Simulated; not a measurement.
# O_i in In₆TeO₁₂ by LDA and r²SCAN

An O interstitial, placed in a void with 6 neighbours (O_i) in In₆TeO₁₂ (R3̄), in a supercell of 57 atoms, run with LDA and with r²SCAN, both on LDA geometries. Chemical potentials are those of the pure elements in each functional. For O this is the O-rich limit, where the defect costs the least; other conditions shift all charge states alike. Each panel has its own valence edge at zero. The table lists the levels that lie inside the gap in both.

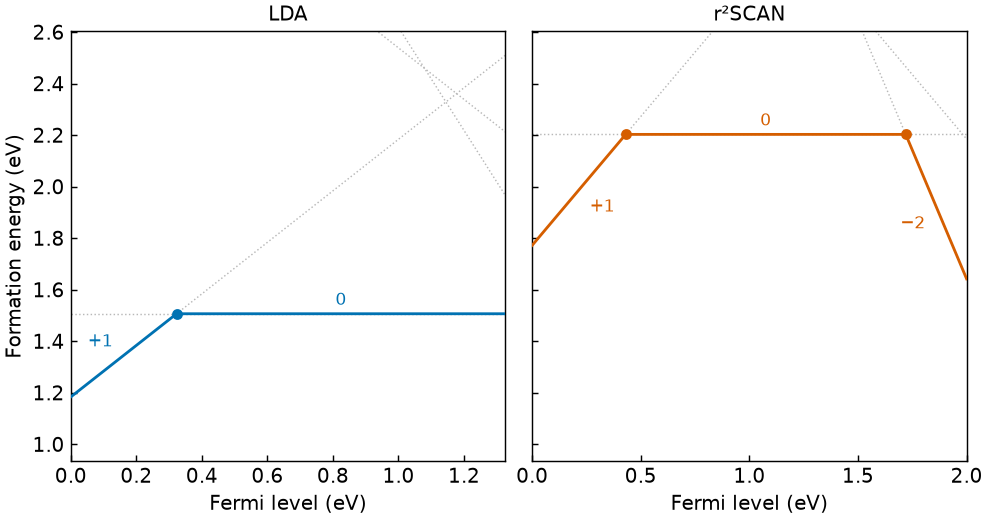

```
level above the valence edge (eV)   LDA  r²SCAN
                          ε(+1/0)  0.32    0.43
                              gap  1.33    2.00
```

The gap opens from 1.33 eV in LDA to 2.00 eV in r²SCAN. Through the gap the lowest state goes +1 → 0 in LDA and +1 → 0 → −2 in r²SCAN. ε(+1/0) moves up by 0.11 eV, counted from each one's valence edge. Under these conditions the neutral defect costs 1.51 eV in LDA and 2.20 eV in r²SCAN. Charge states from +1 to −2 were run. Only this site was run; in some charge states another one may be lower. Dotted lines continue the other charge states. The host's structure is taken as given; whether In₆TeO₁₂ has it at room conditions isn't tested.

Unless a measurement is named, the values are calculated.

Wall times in the study that this comes from, which may hold more runs than are used here, all on 4 threads of Arm Neoverse V2, shared host:

| run | level | formula | atoms | charge | k-mesh | cutoff | runs | wall time |
| --- | --- | --- | --- | --- | --- | --- | --- | --- |
| cell relaxation | LDA | In6TeO12 | 19 | 0 | 5×5×5 | 420 eV | 1 | 77 s |
| DFPT phonons | LDA | In6TeO12 | 19 | 0 | 4×4×4 | 420 eV | 1 | 19 min |
| relaxation of atoms | LDA | In18Te3O37 | 58 | -2 to 0 | 1×1×1 | 420 eV | 2 | 64 to 75 s each |
| relaxation of atoms | LDA, spin-polarised | In18Te3O37 | 58 | -2 to +1 | 1×1×1 | 420 eV | 4 | 76 s to 2.8 min each |
| relaxation of atoms | LDA | In6TeO12 | 57 | 0 | 1×1×1 | 420 eV | 1 | 29 s |
| SCF | LDA | In18Te3O37 | 58 | -2 to 0 | 1×1×1 | 420 eV | 2 | 8.2 to 9.8 s each |
| SCF and fields at the nuclei | LDA, spin-polarised | In18Te3O37 | 58 | -2 to +1 | 1×1×1 | 420 eV | 4 | 24 to 27 s each |
| SCF | LDA | In6TeO12 | 57 | 0 | 1×1×1 | 420 eV | 1 | 9.7 s |
| place-levels (post-processing) | LDA | In18Te3O37 | 58 | 0 | – | – | 1 | 0.4 s |
| SCF | r2SCAN | In18Te3O37 | 58 | -2 to 0 | 1×1×1 | 500 eV | 2 | 14 to 16 s each |
| SCF and fields at the nuclei | r2SCAN, spin-polarised | In18Te3O37 | 58 | -2 to +1 | 1×1×1 | 500 eV | 4 | 47 to 49 s each |
| SCF | r2SCAN | In6TeO12 | 57 | 0 | 1×1×1 | 500 eV | 1 | 15 s |
| place-levels (post-processing) | r2SCAN | In18Te3O37 | 58 | 0 | – | – | 1 | 0.42 s |

Each time is that of one step. Some steps read the files of earlier runs, which need not all be listed here.
